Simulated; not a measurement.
# Structure of Sr₂MgReO₆

Sr₂MgReO₆ in the tetragonal space group I4/m, a = 5.532 Å and c = 7.921 Å. This is the relaxed structure, by PBEsol.

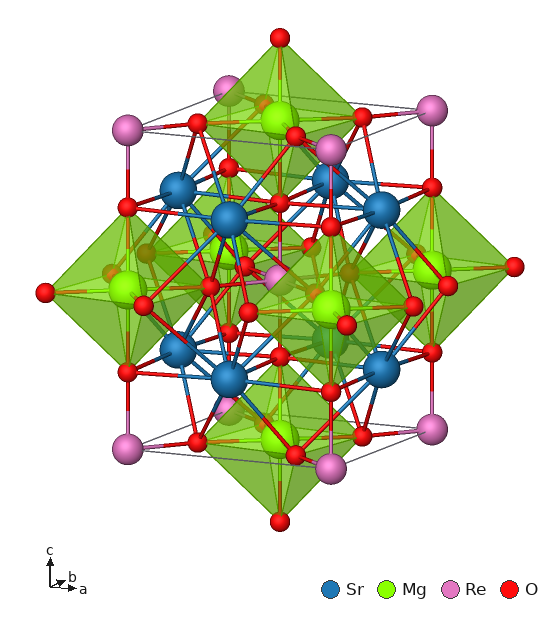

The Mg atoms sit inside the shaded polyhedra. The frame is the conventional cell. Atoms beyond the cell are drawn where they complete the neighbours of those inside.

Each Sr has twelve O neighbours, eight at 2.60–2.77 Å and four at 2.98 Å, at the corners of a distorted cuboctahedron. Around each Mg lie six O, at the corners of a regular octahedron, 2.04 Å away. Around each Re lie six O, at the corners of an octahedron, 1.91–1.92 Å away. The SrO₁₂ cuboctahedra share faces and corners with one another. No two MgO₆ octahedra have an atom in common. Each O is bound to one Mg, one Re and four Sr. Taken together, the bonds run through the whole crystal in three dimensions.

The conventional cell holds 2 formula units in 242.4 Å³, which makes a density of 6.60 g/cm³.

Run time: 2.5 min on 8 threads of Arm Neoverse V2, shared host (cell relaxation, PBEsol, spin-polarised, Sr2MgReO6, 10 atoms, k-mesh 10×10×10, cutoff 420 eV).
